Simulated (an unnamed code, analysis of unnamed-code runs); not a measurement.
**Migration in LaScO3 (Pnma): V_O hop (2.9 Å), charge +2**

How high is the barrier when O changes place in LaScO3 (Pnma)? The case: V_O hop (2.9 Å), charge +2, in a cell of 40 host atoms with 1 O taken out.

Method: plane-wave PAW DFT, PBE; nudged elastic band between two relaxed defect structures at fixed charge in a uniform background, in the unnamed code.

## (1) Set-up

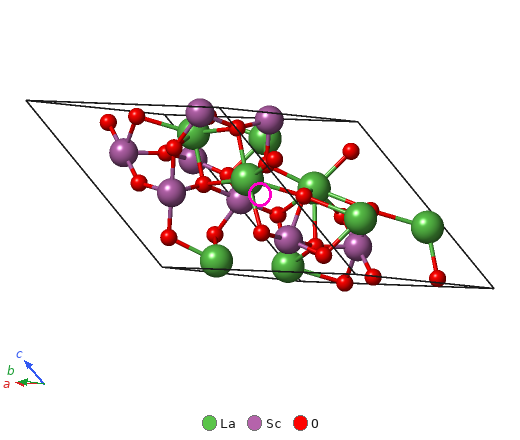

Start, viewed from a free direction; lanthanum green, scandium purple, oxygen red. A ring marks the middle of the ideal hop wherever no atom is near it. Some periodic images of atoms are drawn too.

The cell holds 39 atoms: 8 La, 8 Sc and 23 O. Cell: a = 9.939 Å, b = 8.156 Å, c = 10.018 Å, α = 65.4°, β = 48.2°, γ = 66.4°. It derives from LaScO3 (space group Pnma). Nearest the centre at fractional (0.316, 0.086, 0.032): O36 at 1.47 Å, Sc14 at 1.52 Å, La5 at 2.17 Å, La1 at 2.55 Å, O38 at 2.62 Å, O31 at 2.62 Å, O26 at 2.70 Å, Sc11 at 2.97 Å. The cell carries charge +2.

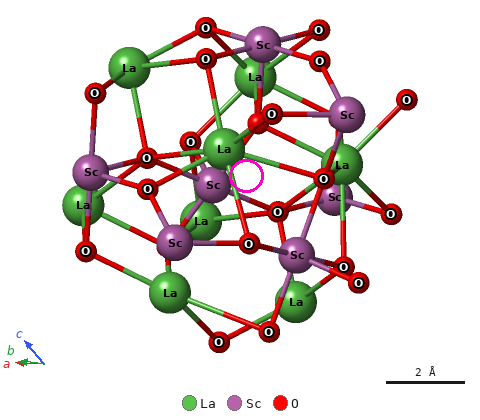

The atoms within 5 Å of the centre. A ring marks the middle of the ideal hop wherever no atom is near it.

The cell's shortest repeat is 8.2 Å.

## (2) Relaxation of the start point, charge +2

A barrier is counted from a minimum, so both ends are relaxed first. Small random displacements break the symmetry of the ideal sites, so that the defect can distort if it gains by it. The charge of +2 is set by the electron count, and a uniform background keeps the cell neutral.

Input file qp2.start/input.yaml:

```yaml
crystal:
  lattice:
    - [0.0, 8.14383348, 5.69789441]
    - [5.83496955, 0.0, 5.69789441]
    - [5.83496955, 8.14383348, 0.0]
  atoms:
    - { symbol: La, position: [0.15377151, 0.85806603, 0.09622849] }
    - { symbol: La, position: [0.65377151, 0.35806603, 0.59622849] }
    - { symbol: La, position: [0.35806603, 0.15377151, 0.39193397] }
    - { symbol: La, position: [0.85806603, 0.65377151, 0.89193397] }
    - { symbol: La, position: [0.14193397, 0.34622849, 0.10806603] }
    - { symbol: La, position: [0.64193397, 0.84622849, 0.60806603] }
    - { symbol: La, position: [0.34622849, 0.64193397, 0.40377151] }
    - { symbol: La, position: [0.84622849, 0.14193397, 0.90377151] }
    - { symbol: Sc, position: [0.25, 0.75, 0.75] }
    - { symbol: Sc, position: [0.75, 0.25, 0.25] }
    - { symbol: Sc, position: [0.25, 0.25, 0.75] }
    - { symbol: Sc, position: [0.75, 0.75, 0.25] }
    - { symbol: Sc, position: [0.0, 0.5, 0.5] }
    - { symbol: Sc, position: [0.5, 0.0, 0.0] }
    - { symbol: Sc, position: [0.0, 0.0, 0.5] }
    - { symbol: Sc, position: [0.5, 0.5, 0.0] }
    - { symbol: O, position: [0.30693376, 0.59194801, 0.94306624] }
    - { symbol: O, position: [0.80693376, 0.09194801, 0.44306624] }
    - { symbol: O, position: [0.09194801, 0.30693376, 0.65805199] }
    - { symbol: O, position: [0.59194801, 0.80693376, 0.15805199] }
    - { symbol: O, position: [0.90805199, 0.69306624, 0.34194801] }
    - { symbol: O, position: [0.19306624, 0.90805199, 0.55693376] }
    - { symbol: O, position: [0.69306624, 0.40805199, 0.05693376] }
    - { symbol: O, position: [0.17650896, 0.52702004, 0.76964742] }
    - { symbol: O, position: [0.67650896, 0.02702004, 0.26964742] }
    - { symbol: O, position: [0.02702004, 0.17650896, 0.02682359] }
    - { symbol: O, position: [0.52702004, 0.67650896, 0.52682359] }
    - { symbol: O, position: [0.27682359, 0.51964742, 0.27702004] }
    - { symbol: O, position: [0.77682359, 0.01964742, 0.77702004] }
    - { symbol: O, position: [0.01964742, 0.27682359, 0.42650896] }
    - { symbol: O, position: [0.51964742, 0.77682359, 0.92650896] }
    - { symbol: O, position: [0.32349104, 0.97297996, 0.73035258] }
    - { symbol: O, position: [0.82349104, 0.47297996, 0.23035258] }
    - { symbol: O, position: [0.47297996, 0.32349104, 0.47317641] }
    - { symbol: O, position: [0.97297996, 0.82349104, 0.97317641] }
    - { symbol: O, position: [0.22317641, 0.98035258, 0.22297996] }
    - { symbol: O, position: [0.72317641, 0.48035258, 0.72297996] }
    - { symbol: O, position: [0.48035258, 0.22317641, 0.07349104] }
    - { symbol: O, position: [0.98035258, 0.72317641, 0.57349104] }
total_charge: 2
basis:
  ecutwfc: 420
  xc_grid: 2
hamiltonian:
  xc: pbe
kpoints:
  mp_grid: { grid: [1, 1, 1], shift: [0.25, 0.25, 0.25] }
scf:
  occupations: { method: fixed }
  max_iter: 80
output:
  forces: true
relax:
  f_tol: 0.015
  max_steps: 70
  random_displacement: { amplitude: 0.03, seed: 1193 }
```

Started as:

```console
> dft run input.yaml --threads 4 --pin off --max-ram 7536MiB --backend cpu --events-out ev --progress --plain --runs-dir out
```

Numbers of over 12 decimals in the logs are rounded to 6 here.

The log of the run:

```text
[... repeated set-up lines and file paths are left out, and long positions are rounded to six places ...]
The last accepted step is kept in <dir> (removed where the run ends without a failure and the disk answers)
Engine: dft, aarch64-unknown-linux-gnu
Pseudopotentials: kind: paw
Pseudopotential: La, paw, valence charge 11, recommended cutoff 420 eV (normal), La.paw
Pseudopotential: Sc, paw, valence charge 11, recommended cutoff 420 eV (normal), Sc.paw
Pseudopotential: O, paw, valence charge 6, recommended cutoff 420 eV (normal), O.paw
Functional definition: PBE
  parameter kappa = 0.804
  parameter beta = 0.066725
  exchange = pbe_x(kappa = kappa, mu = beta*pi^2/3)
  correlation = pbe_c(beta = beta)
Crystal: 39 atoms, lattice volume = 541.517 Å³
Basis set: ecut = 420 eV, 10651 PW (Γ), exchange–correlation on 144×120×144 points (8 copies of the dense FFT grid, shifted against one another)
Bands: 195, of which v1, the nominal top of the filled ones, is band 156 counted from 1 (155 counted from 0)
Symmetry: 1 space group operations
k-points: 1
Non-local potential: La, projectors of the file, l = 0: 3, l = 1: 2, l = 2: 2, l = 3: 3
Non-local potential: Sc, projectors of the file, l = 0: 3, l = 1: 2, l = 2: 3, l = 3: 1
Non-local potential: O, projectors of the file, l = 0: 2, l = 1: 2, l = 2: 1
PAW form: soft (Blöchl's): semilocal exchange-correlation on the pseudo side does not see the compensation charge
PAW one-centre angular grid: La, 590 points (default); XC on 64 Gauss nodes
PAW one-centre angular grid: Sc, 590 points (default); XC on 64 Gauss nodes
PAW one-centre angular grid: O, 110 points (default); XC on 64 Gauss nodes
Initial density: superposition of atomic densities (neutral atoms scaled as one to the charged cell's electrons: chi_scale 0, normalization atom), corrected by the library's trained network
Initial wavefunctions: pseudopotential atomic-orbital guess
Functional: x = pbe(κ = 0.804, μ = 0.219515), c = pbe(β = 0.066725)
SCF iter   1: F=—  HF=-80240.190191 eV  |F-HF|=—  |Δ(HF+E_count)|=         —  Δρ=2.00e-2  dr2=6.44e0  ethr=1.77e-3  ⟨swp⟩=4.0  Hψ=678  notcnv=0  defer=36
preconditioner: auto → Resta (q_TF=auto, 2.489 Å⁻¹)  ε∞=4.2  [insulator: Δε(μ)=3.129 eV  Ē_g=14.880 eV  n_scr=130 (ndim 8)  ℏωp=26.7 eV  f_vac=0.000  ε∞_Penn≈4.2]
SCF iter   2: F=—  HF=-80238.810713 eV  |F-HF|=—  |Δ(HF+E_count)|=    1.38e0  Δρ=1.05e-2  dr2=1.57e0  ethr=1.77e-3  ⟨swp⟩=3.0  Hψ=311  notcnv=0  defer=37
SCF iter   3: F=—  HF=-80238.449267 eV  |F-HF|=—  |Δ(HF+E_count)|=   3.61e-1  Δρ=7.89e-3  dr2=5.54e-1  ethr=5.04e-4  ⟨swp⟩=4.0  Hψ=312  notcnv=0  defer=37
SCF iter   4: F=—  HF=-80238.339641 eV  |F-HF|=—  |Δ(HF+E_count)|=   1.10e-1  Δρ=2.32e-3  dr2=4.25e-2  ethr=1.77e-4  ⟨swp⟩=4.0  Hψ=356  notcnv=0  defer=37
SCF iter   5: F=—  HF=-80238.339386 eV  |F-HF|=—  |Δ(HF+E_count)|=   2.55e-4  Δρ=1.24e-3  dr2=1.14e-2  ethr=1.36e-5  ⟨swp⟩=4.0  Hψ=315  notcnv=0  defer=37
SCF iter   6: F=—  HF=-80238.339516 eV  |F-HF|=—  |Δ(HF+E_count)|=   1.29e-4  Δρ=6.15e-4  dr2=2.01e-3  ethr=3.64e-6  ⟨swp⟩=3.0  Hψ=277  notcnv=0  defer=37
SCF iter   7: F=—  HF=-80238.338659 eV  |F-HF|=—  |Δ(HF+E_count)|=   8.56e-4  Δρ=1.52e-4  dr2=1.07e-4  ethr=6.46e-7  ⟨swp⟩=2.0  Hψ=337  notcnv=0  defer=37
SCF iter   8: F=—  HF=-80238.338748 eV  |F-HF|=—  |Δ(HF+E_count)|=   8.89e-5  Δρ=5.97e-5  dr2=1.75e-5  ethr=3.43e-8  ⟨swp⟩=2.0  Hψ=310  notcnv=0  defer=37
SCF iter   9: F=—  HF=-80238.338754 eV  |F-HF|=—  |Δ(HF+E_count)|=   6.27e-6  Δρ=4.05e-5  dr2=7.92e-6  ethr=1.80e-9  ⟨swp⟩=5.0  Hψ=685  notcnv=0
SCF iter  10: F=-80238.338754 eV  HF=-80238.338754 eV  |F-HF|=1.60e-7  |Δ(HF+E_count)|=   2.25e-7  Δρ=9.55e-6  dr2=4.97e-7  ethr=1.80e-9  ⟨swp⟩=4.0  Hψ=539  notcnv=0
SCF 1 converged in 10 iterations: F = -80238.338754 eV  dr2 = 4.97e-7
  greatest PAW one-centre occupation: 0.998 electrons in one spin orbital (limit 2), on the Sc atom at site 14 (counted from 0), in its partial waves of l = 0
relax step   1: F+E_penalty+E_count = -80238.33875428 eV  Δ(F+E_penalty+E_count) = +0.000e0 eV  max|allowed force component| = 3.584e0 eV/Å  Δτ_max = 0.0000 Å  (10 SCF iters, dr2 threshold 5.63e-6 eV, accepted)
[... the SCF cycles and remarks between the steps are left out from here to the last step ...]
relax step   2: F+E_penalty+E_count = -80239.73739593 eV  Δ(F+E_penalty+E_count) = -1.399e0 eV  max|allowed force component| = 1.006e0 eV/Å  Δτ_max = 0.1983 Å  (7 SCF iters, dr2 threshold 1.00e-4 eV, accepted)
relax step   3: F+E_penalty+E_count = -80240.17364361 eV  Δ(F+E_penalty+E_count) = -4.362e-1 eV  max|allowed force component| = 4.811e-1 eV/Å  Δτ_max = 0.2000 Å  (7 SCF iters, dr2 threshold 6.32e-5 eV, accepted)
relax step   4: F+E_penalty+E_count = -80240.22747437 eV  Δ(F+E_penalty+E_count) = -5.383e-2 eV  max|allowed force component| = 1.270e-1 eV/Å  Δτ_max = 0.1159 Å  (7 SCF iters, dr2 threshold 1.82e-5 eV, accepted)
relax step   5: F+E_penalty+E_count = -80240.24952157 eV  Δ(F+E_penalty+E_count) = -2.205e-2 eV  max|allowed force component| = 3.656e-2 eV/Å  Δτ_max = 0.0583 Å  (7 SCF iters, dr2 threshold 1.12e-6 eV, accepted)
SCF iter   1: F=—  HF=-80240.251538 eV  |F-HF|=—  |Δ(HF+E_count)|=         —  Δρ=5.21e-4  dr2=1.34e-3  ethr=4.03e-6  ⟨swp⟩=3.0  Hψ=336  notcnv=0  defer=37
SCF iter   2: F=—  HF=-80240.251352 eV  |F-HF|=—  |Δ(HF+E_count)|=   1.86e-4  Δρ=2.78e-4  dr2=3.71e-4  ethr=4.29e-7  ⟨swp⟩=2.0  Hψ=301  notcnv=0  defer=37
SCF iter   3: F=—  HF=-80240.251314 eV  |F-HF|=—  |Δ(HF+E_count)|=   3.86e-5  Δρ=1.80e-4  dr2=1.55e-4  ethr=1.19e-7  ⟨swp⟩=2.0  Hψ=275  notcnv=0  defer=34
SCF iter   4: F=—  HF=-80240.251279 eV  |F-HF|=—  |Δ(HF+E_count)|=   3.53e-5  Δρ=3.05e-5  dr2=4.89e-6  ethr=4.98e-8  ⟨swp⟩=2.0  Hψ=273  notcnv=0  defer=32
SCF iter   5: F=—  HF=-80240.250272 eV  |F-HF|=—  |Δ(HF+E_count)|=   1.01e-3  Δρ=7.85e-6  dr2=2.92e-7  ethr=1.57e-9  ⟨swp⟩=3.0  Hψ=312  notcnv=0  defer=31
SCF iter   6: F=—  HF=-80240.250272 eV  |F-HF|=—  |Δ(HF+E_count)|=   1.96e-7  Δρ=5.41e-6  dr2=1.40e-7  ethr=3.21e-11  ⟨swp⟩=5.0  Hψ=650  notcnv=0
SCF iter   7: F=-80240.250272 eV  HF=-80240.250272 eV  |F-HF|=2.12e-9  |Δ(HF+E_count)|=   5.78e-9  Δρ=1.88e-6  dr2=1.79e-8  ethr=3.21e-11  ⟨swp⟩=4.0  Hψ=558  notcnv=0
SCF 6 converged in 7 iterations: F = -80240.250272 eV  dr2 = 1.79e-8
relax step   6: F+E_penalty+E_count = -80240.25027175 eV  Δ(F+E_penalty+E_count) = -7.502e-4 eV  max|allowed force component| = 1.220e-2 eV/Å  Δτ_max = 0.0077 Å  (7 SCF iters, accepted)
SCF converged after 7 iterations
Free energy (F): -80240.250272 eV
Harris-Foulkes:  -80240.250272 eV  (|F-HF|=2.12e-9)
Internal energy: -80240.250272 eV  (E = F + TS)
E sigma→0 (E₀):  -80240.250272 eV
Fermi energy:    9.585654 eV
--- Per-component energies (eV) ---
  E_band       = -1037.132007
  E_kinetic    = 7657.367313
  E_local      = -15978.185131  (includes V_loc(G=0)·N_el)
  E_nonlocal   = 2491.942513
  E_hartree    = 5715.102308
  E_xc         = -3661.695905
  E_vxc        = -4399.427384  (∫ρ·V_xc dr)
  E_paw        = -54597.951897  (= ΣΔE_a)
  E_vpaw       = -2239.089611  (= ΣTr[D̂ρ^β])
  E_aug_tail   = 0.056126  (compensation charges beyond the density's cutoff)
  E_ewald      = -21866.885599
  E_smearing   = -0.000000  (= −TS)
  E_closure    = 0.000000  (closes the sum)
  E_deformation_potential = 41.169148  (in the stress; not in F)
  Σ components = -80240.250272   (vs F -80240.250272, Δ=0.00e0)
--- Forces (eV/Å), atoms counted from 1 ---
  atom   1  La     0.00138378    -0.00135608    -0.00069848
  atom   2  La     0.01035078    -0.00109992    -0.00504897
  atom   3  La     0.00121694    -0.00101749     0.00086340
  atom   4  La    -0.00169218     0.00415576     0.00123388
  atom   5  La    -0.00033153    -0.00002537    -0.00141729
  atom   6  La    -0.00061614    -0.00167359    -0.00292155
  atom   7  La     0.00258024     0.00017388     0.00219528
  atom   8  La     0.00109997    -0.00139078    -0.00013249
  atom   9  Sc    -0.01219975     0.00415321    -0.00037696
  atom  10  Sc     0.00343145     0.00826600    -0.00346529
  atom  11  Sc    -0.00312709     0.00283266    -0.00220157
  atom  12  Sc    -0.00690793     0.00772274    -0.00329618
  atom  13  Sc    -0.00325555    -0.01124352    -0.00652379
  atom  14  Sc    -0.00437953    -0.00147472    -0.00613593
  atom  15  Sc     0.00240046    -0.00464187    -0.00506547
  atom  16  Sc    -0.00744468    -0.00739075    -0.00507204
  atom  17  O      0.00381170     0.00242817     0.00801110
  atom  18  O     -0.00459475    -0.00040990     0.00225115
  atom  19  O     -0.00163286    -0.00260132    -0.00154948
  atom  20  O      0.00256187    -0.00100063    -0.00172561
  atom  21  O      0.00139853     0.00035562    -0.00099066
  atom  22  O      0.00226029     0.00351269     0.00523969
  atom  23  O      0.00162624    -0.00303371     0.00161376
  atom  24  O     -0.00035540    -0.00059476    -0.00474649
  atom  25  O     -0.00135921    -0.00541767    -0.00042846
  atom  26  O      0.00227587    -0.00692967    -0.00208790
  atom  27  O      0.00413266    -0.00342894     0.00188077
  atom  28  O     -0.00185826     0.00272040     0.00492078
  atom  29  O      0.00242371     0.00610636     0.00006146
  atom  30  O     -0.00729164     0.00334666     0.00471562
  atom  31  O      0.00568738     0.00137804     0.00354537
  atom  32  O      0.00627543     0.00169453     0.00206675
  atom  33  O     -0.00297894     0.00175650     0.00427701
  atom  34  O     -0.00417197    -0.00750298    -0.00007251
  atom  35  O     -0.00110401    -0.00744236     0.00696620
  atom  36  O      0.00247004     0.00115441     0.00256006
  atom  37  O      0.00587466     0.00474287     0.00043600
  atom  38  O      0.00000316     0.00405341    -0.00152397
  atom  39  O      0.00205343     0.00911556     0.00264952
  max |Σ_I F_I| component: 1.72e-5 eV/Å
--- Relaxed structure (6 steps of the walk, 6 accepted, 0 SCFs on fresh bases) ---
  F+E_penalty+E_count = -80240.25027175 eV   max|allowed force component| = 1.220e-2 eV/Å
  atoms:
    - { symbol: La, position: [0.150802, 0.863713, 0.099078] }
    - { symbol: La, position: [0.672156, 0.366777, 0.577749] }
    - { symbol: La, position: [0.359602, 0.150697, 0.382879] }
    - { symbol: La, position: [0.866686, 0.643333, 0.890223] }
    - { symbol: La, position: [0.129570, 0.353470, 0.120345] }
    - { symbol: La, position: [0.643069, 0.844508, 0.606938] }
    - { symbol: La, position: [0.351859, 0.626606, 0.415678] }
    - { symbol: La, position: [0.834619, 0.143873, 0.898137] }
    - { symbol: Sc, position: [0.249761, 0.751154, 0.754065] }
    - { symbol: Sc, position: [0.751768, 0.245593, 0.248643] }
    - { symbol: Sc, position: [0.230190, 0.250767, 0.746743] }
    - { symbol: Sc, position: [0.753733, 0.754163, 0.246852] }
    - { symbol: Sc, position: [0.003267, 0.504985, 0.496062] }
    - { symbol: Sc, position: [0.503497, -0.022563, 0.019536] }
    - { symbol: Sc, position: [0.001532, -0.003893, 0.497877] }
    - { symbol: Sc, position: [0.495945, 0.504863, 4.1283779936951426e-5] }
    - { symbol: O, position: [0.301485, 0.594355, 0.948413] }
    - { symbol: O, position: [0.815632, 0.084635, 0.434475] }
    - { symbol: O, position: [0.087769, 0.305166, 0.659004] }
    - { symbol: O, position: [0.590633, 0.802238, 0.162621] }
    - { symbol: O, position: [0.910213, 0.687497, 0.339648] }
    - { symbol: O, position: [0.194154, 0.907649, 0.554536] }
    - { symbol: O, position: [0.695089, 0.406122, 0.056088] }
    - { symbol: O, position: [0.186335, 0.516949, 0.772610] }
    - { symbol: O, position: [0.679069, 0.030265, 0.260921] }
    - { symbol: O, position: [0.043457, 0.186461, 0.026805] }
    - { symbol: O, position: [0.527553, 0.679341, 0.527098] }
    - { symbol: O, position: [0.285198, 0.505864, 0.284437] }
    - { symbol: O, position: [0.756028, 0.035655, 0.769563] }
    - { symbol: O, position: [0.011360, 0.279677, 0.432577] }
    - { symbol: O, position: [0.506506, 0.786256, 0.930757] }
    - { symbol: O, position: [0.319558, 0.973550, 0.743099] }
    - { symbol: O, position: [0.817863, 0.473472, 0.237970] }
    - { symbol: O, position: [0.480842, 0.311609, 0.494938] }
    - { symbol: O, position: [0.965609, 0.825626, 0.965180] }
    - { symbol: O, position: [0.223243, 1.007763, 0.205843] }
    - { symbol: O, position: [0.723052, 0.485025, 0.721905] }
    - { symbol: O, position: [0.478114, 0.226298, 0.062161] }
    - { symbol: O, position: [0.990342, 0.720251, 0.569718] }
```

The job ended after 31 s (4 threads of Arm Neoverse V1, shared host; peak memory 1 GiB).

Relaxation path:

```csv
step,energy less that of the first step (eV),largest force component (eV/Å)
1,0.0000,3.5843
2,-1.3986,1.0060
3,-1.8349,0.4811
4,-1.8887,0.1270
5,-1.9108,0.0366
6,-1.9115,0.0122
```

The atoms that moved most (Å, from the sites as typed, ahead of the random displacement):

| atom | dx | dy | dz | length |
| --- | --- | --- | --- | --- |
| O34 | 0.057 | 0.242 | -0.023 | 0.249 |
| O29 | 0.049 | -0.230 | -0.027 | 0.236 |
| Sc14 | -0.019 | 0.188 | -0.108 | 0.218 |
| O36 | 0.059 | -0.139 | 0.157 | 0.218 |
| Sc11 | -0.015 | -0.188 | -0.108 | 0.217 |
| O26 | 0.057 | 0.134 | 0.151 | 0.210 |
| La2 | -0.058 | 0.000 | 0.155 | 0.165 |
| La7 | -0.021 | 0.143 | -0.055 | 0.155 |

The relaxed structure:

```xyz
39
Lattice="0.0000 8.1438 5.6979 5.8350 0.0000 5.6979 5.8350 8.1438 0.0000" Properties=species:S:1:pos:R:3 pbc="T T T"
La    5.6179    2.0350    5.7806
La    5.5113   10.1790    5.9197
La    3.1134    6.0466    2.9076
La    8.9483   14.3080    8.6039
La    2.7647    2.0353    2.7523
La    8.4691   10.1799    8.4761
La    6.0817    6.2507    5.5752
La    6.0801   14.1113    5.5753
Sc    8.7829    8.1750    5.7031
Sc    2.8839    8.1472    5.6829
Sc    5.8204    7.9560    2.7404
Sc    5.8409    8.1486    8.5918
Sc    5.8411    4.0665    2.8960
Sc   -0.0177    4.2595    2.7403
Sc    2.8824    4.0671   -0.0135
Sc    2.9461    4.0392    5.7025
O     9.0020   10.1790    5.1044
O     3.0290   10.1807    5.1296
O     5.6259    6.0816    2.2389
O     5.6299    6.1344    7.9364
O     5.9934   10.1787    9.1036
O     8.5318    6.0972    6.2780
O     2.6970    6.1175    6.2746
O     7.5245    7.8095    4.0072
O     1.6991    7.6551    4.0417
O     1.2444    0.5722    1.3100
O     7.0395    8.5889    6.8768
O     4.6114    4.6390    4.5074
O     4.6984   12.4242    4.5109
O     4.1560    3.6153    1.6583
O    10.0187   11.7048    7.3660
O    10.0166    8.6541    7.3680
O     4.1512    8.5985    7.3579
O     4.7062    7.9466    4.5153
O    10.4493   15.7240   10.2063
O     7.0814    3.4944    7.0141
O     7.0424   11.7675    6.8835
O     1.6832    4.3999    4.0137
O     7.5269   12.7049    9.7468
```

Neighbours of O36 at the end:

```
atom  distance (Å)
Sc14         2.052
Sc15         2.185
 La1         2.407
 La5         2.549
 O38         2.879
 O31         2.920
 O26         2.922
 O30         2.932
 O18         2.976
```

Numbers from this step:

```
free energy                                                                                       : -80240.2503 eV
largest move from the ideal geometry of this structure, a common shift of the far atoms taken out : 0.2521 Å
```

The relaxation gained 1.912 eV and ended with a largest force component of 0.012 eV/Å.

(Part 1 of 4 ends here.)

[Logs are printed without paths, hosts, clocks, repeated set-up lines and the standing remarks that a program may print on its own settings, such as how far it seeks lower states.]

[Hosts, paths, dates, database ids (printed as entryN), source tags and the programs' standing remarks are cut or masked in the printed files.]
